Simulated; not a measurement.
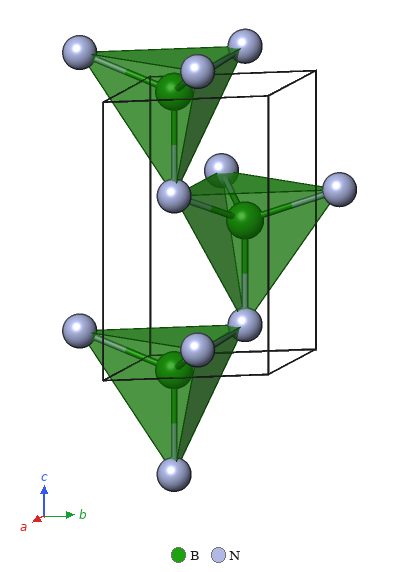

View slightly off an axis, drawn as a polyhedral model. The conventional unit cell is outlined; an atom on or near a face, edge or corner is repeated at each equivalent position. Some atoms of the next cells are drawn as well.

BN, space group P6_3mc (No. 186), a = 2.52 Å, b = 2.52 Å, c = 4.18 Å, α = 90.00°, β = 90.00°, γ = 120.00°.

Theory: DFT LDA, scalar-relativistic, plane waves, PAW. Numerical settings: a kinetic-energy cutoff of 420 eV, k-grid 12×12×6, no spin polarisation.

### Metal or not?

An insulator at this level, with a gap of 4.93 eV on the k-mesh (the true edges may lie between mesh points, so the gap can be somewhat smaller).

The model was built from a structure listed in the Materials Project. A relaxation with DFT LDA, scalar-relativistic, plane waves, PAW gave the geometry drawn.

Cost: the LDA cell relaxation behind this (4 atoms in its input) needed 24 s on one thread of Intel Xeon at 2.5 GHz (Skylake/Cascade Lake), with a peak memory of 0.32 GiB. The host was shared, so the time is rough. The program was a development build.
